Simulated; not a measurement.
# The band structure of YAl₂ at 150 K

YAl₂ (space group Fd3̄m) as one snapshot of a short molecular-dynamics run at 150 K. The shading is the changed cell's spectral weight at each wave vector k of the small cell; thin lines are the bands of the unchanged one, joined by number, so that crossings can look like narrow gaps. For this picture levels are drawn 160 meV wide (full width at half height); dark means much weight. Taken from an LDA calculation by the program (a plane-wave cutoff of 420 eV and 4 × 4 × 4 k-points). Zero is the Fermi level.

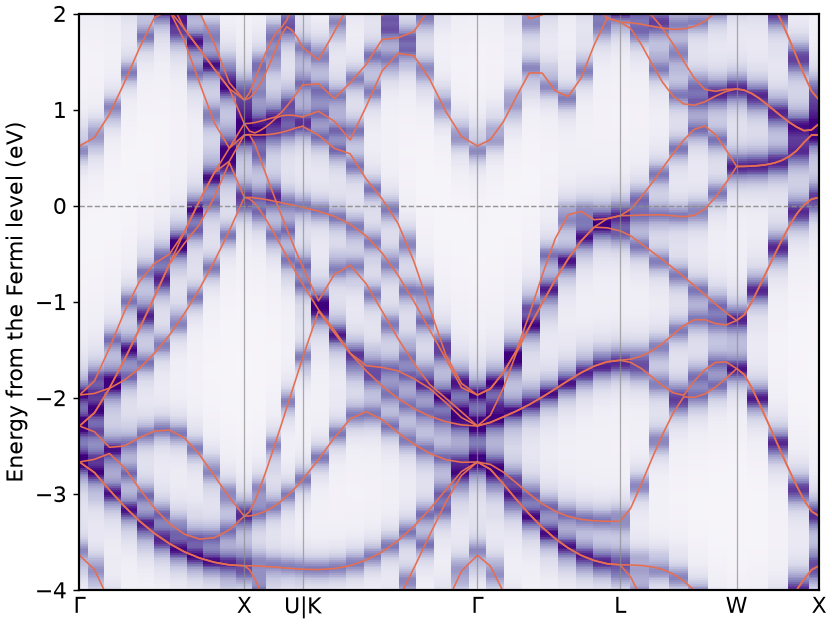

Below the Fermi level, down to −4.0 eV, 61 % of the weight still sits in levels that hold at least 0.8 of a state (levels at one energy counted together); 25 % is spread over levels that hold less than half. So the bands are blurred but not washed out by thermal motion. One set of positions of 24 atoms is shown; an average over many would turn the separate levels into smooth, broadened bands. The run says nothing on whether this crystal structure is the stable one. Spin–orbit coupling is left out.

Measured cost of the runs behind these results (LDA, YAl2, cutoff 420 eV), all on 4 threads of Intel Xeon at 2.60GHz (Ice Lake), shared host:

| run | atoms | k-mesh | dense mesh | wall time |
| --- | --- | --- | --- | --- |
| SCF, states at listed k-points and DOS | 24 | 4×4×4 | – | 72 s |
| SCF, bands and DOS | 6 | 10×10×10 | 12×12×12 | 5.4 s |
